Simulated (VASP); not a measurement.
## A series of single points on GaCuSe2

System: GaCuSe2 (8 atoms in the cell).
Method: Kohn-Sham DFT of a periodic cell, PBEsol, VASP PAW PBE potentials, recommended, no spin polarisation (VASP 6.6.1).

The 7 runs differ only in the geometry, by an even scaling of the cell at fixed fractional positions. The structure derives from an entry of the Crystallography Open Database.

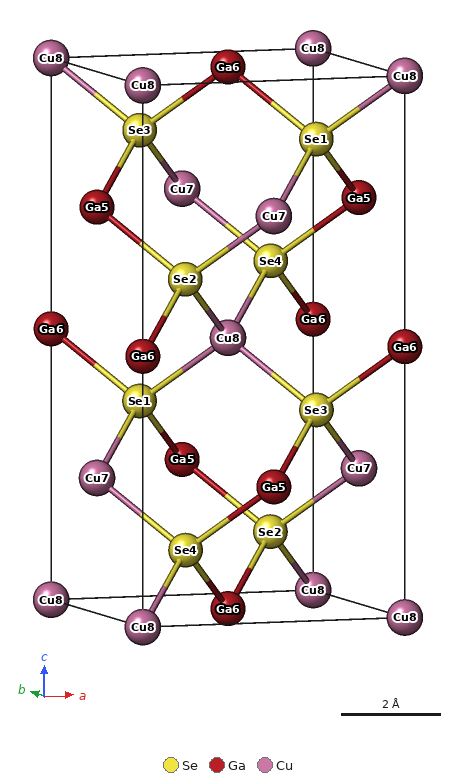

Figure 1. The structure of run 4 (ball-and-stick view of the cell 2 times as large as that of the calculation, set on its symmetry axes, seen slightly off an axis; atoms are numbered from 1 in the order of the input). An atom can appear more than once, as a periodic image.

**INCAR of run 4**
```
SYSTEM = GaCuSe2
PREC     = Accurate       ! precision mode
ENCUT    = 520            ! plane-wave cutoff, eV
EDIFF    = 1E-7           ! SCF threshold, eV
ISMEAR   = -1             ! smearing method
SIGMA    = 0.05           ! smearing width, eV
LREAL    = .False.        ! projectors in reciprocal space
LASPH    = .True.         ! aspherical terms in the spheres
NELM     = 100            ! most SCF steps
ALGO     = Normal         ! electronic algorithm
ISIF     = 2              ! what is computed and relaxed
LWAVE    = .False.        ! write WAVECAR
LCHARG   = .True.         ! write CHGCAR
GGA      = PS             ! functional
LVHAR    = .True.       
NBANDS   = 46             ! bands
KPAR     = 2
```

**KPOINTS of run 4**
```
Automatic mesh
0
Gamma
  7 7 7
  0 0 0
```

**POSCAR of run 4**
```
GaCuSe2
1.0
   -2.8095500000      2.8095500000      5.5130000000
    2.8095500000     -2.8095500000      5.5130000000
    2.8095500000      2.8095500000     -5.5130000000
Se Ga Cu
4 2 2
Direct
    0.1256200000      0.6250000000      0.0006200000
    0.8750000000      0.8743800000      0.4993800000
    0.6243800000      0.1250000000      0.9993800000
    0.3750000000      0.3756200000      0.5006200000
    0.2500000000      0.7500000000      0.5000000000
    0.5000000000      0.5000000000      0.0000000000
    0.7500000000      0.2500000000      0.5000000000
    0.0000000000      0.0000000000      0.0000000000
```

Command:
```bash
cat potpaw_PBE.64/Se/POTCAR potpaw_PBE.64/Ga_d/POTCAR potpaw_PBE.64/Cu/POTCAR > POTCAR
mpirun -np 2 vasp_std > vasp.out
```

Run 6 has the same physical settings and fractional positions; its lattice vectors (Å) are:
```
  -2.846522    2.846522    5.585548
   2.846522   -2.846522    5.585548
   2.846522    2.846522   -5.585548
```

**Results, with one run withheld**

| run | volume per atom (Å³) | free energy per atom, from the lowest run given (meV) | pressure (GPa) | gap on the mesh (eV) |
| --- | --- | --- | --- | --- |
| 1 | 20.453 | 14.84 | 4.38 | 0.47 |
| 2 | 20.888 | 5.40 | 2.56 | 0.37 |
| 3 | 21.323 | 0.63 | 0.95 | 0.27 |
| 4 | 21.759 | 0.00 | −0.48 | 0.18 |
| 5 | 22.194 | 3.06 | −1.76 | 0.10 |
| 6 | 22.629 | ? | ? | ? |
| 7 | 23.064 | 18.63 | −3.92 | 0.00 |

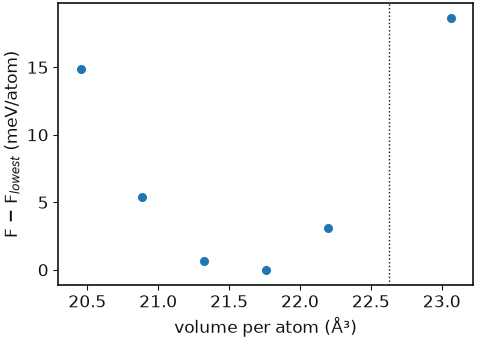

Figure 2. Free energy per atom of the runs given; the dotted line marks run 6.

Estimate the energy of run 6 from the others.

A cubic polynomial in V^(−2/3) (the Birch–Murnaghan form), fitted to the 6 runs given, misses them by under 0.01 meV per atom. With x = V^(−2/3) − 0.12899 Å⁻², it reads F = −0.21755 + 120.22 x + 6.4046e+05 x² + 2.1395e+06 x³ (meV per atom). At run 6 it gives 9.39 meV per atom, and the run itself gives 9.39. The slope of the fit gives a pressure −dF/dV of −2.89 GPa there, and the run prints −2.90 GPa. The fit has its minimum at 21.609 Å³ per atom, where V d²F/dV² gives 70.1 GPa. Cell shape and fractional positions are held, so this is the stiffness under even scaling; the relaxed bulk modulus wasn't computed. The gap on the mesh lies between 0.00 eV (run 6) and 0.47 eV (run 1); run 6 has 0.00 eV. These are gaps of this functional on this mesh, which can miss the band edges; they aren't the measured gap.

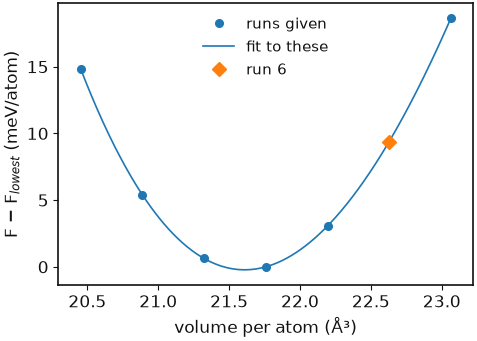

Figure 3. The fit and the withheld run.

**OSZICAR and lines of OUTCAR (run 6)**
```
N       E                     dE             d eps       ncg     rms          rms(c)
DAV:   1     0.714064896775E+03    0.71406E+03   -0.31190E+04  3822   0.205E+03
DAV:   2     0.943821675270E+02   -0.61968E+03   -0.59587E+03  3752   0.559E+02
DAV:   3    -0.262932457579E+02   -0.12068E+03   -0.11666E+03  4466   0.204E+02
DAV:   4    -0.357924577979E+02   -0.94992E+01   -0.93829E+01  5130   0.561E+01
DAV:   5    -0.360791624470E+02   -0.28670E+00   -0.28601E+00  5080   0.109E+01    0.124E+01
DAV:   6    -0.365260284040E+02   -0.44687E+00   -0.36487E+01  5214   0.901E+01    0.967E+00
DAV:   7    -0.342377999694E+02    0.22882E+01   -0.84287E+00  4812   0.664E+01    0.364E+00
DAV:   8    -0.344015880664E+02   -0.16379E+00   -0.38880E+00  5768   0.243E+01    0.301E+00
DAV:   9    -0.342903481825E+02    0.11124E+00   -0.10137E+00  5294   0.160E+01    0.523E-01
DAV:  10    -0.342900007661E+02    0.34742E-03   -0.60499E-02  5362   0.409E+00    0.225E-01
DAV:  11    -0.342904341889E+02   -0.43342E-03   -0.11041E-02  5564   0.152E+00    0.986E-02
DAV:  12    -0.342903894597E+02    0.44729E-04   -0.13059E-03  5508   0.567E-01    0.871E-03
DAV:  13    -0.342904044128E+02   -0.14953E-04   -0.98261E-05  5146   0.865E-02    0.102E-02
DAV:  14    -0.342904069644E+02   -0.25516E-05   -0.28727E-05  5640   0.920E-02    0.843E-03
DAV:  15    -0.342904056768E+02    0.12876E-05   -0.74741E-06  4958   0.533E-02    0.112E-03
DAV:  16    -0.342904057611E+02   -0.84357E-07   -0.71234E-07  4430   0.451E-03
   1 F= -.34290406E+02 E0= -.34289848E+02  d E =-.111536E-02
[... from OUTCAR:]
  free energy    TOTEN  =       -34.29040576 eV
  energy without entropy =      -34.28929040  energy(sigma->0) =      -34.28984808
 E-fermi :   3.5723     XC(G=0):  -9.6528     alpha+bet : -8.9190
  free  energy   TOTEN  =       -34.2904057611 eV
  energy  without entropy=      -34.2892903977  energy(sigma->0) =      -34.28984808
```

Wall times with 8 atoms in the input: PBEsol equation of state (6 runs), 2.4 to 3.5 min each; PBEsol single point, 4.2 min. They ran on 2 MPI ranks of Intel Xeon 6975P-C (Granite Rapids). The times give a sense of scale, and aren't a controlled comparison. The hosts were shared with other jobs, which can slow a run.
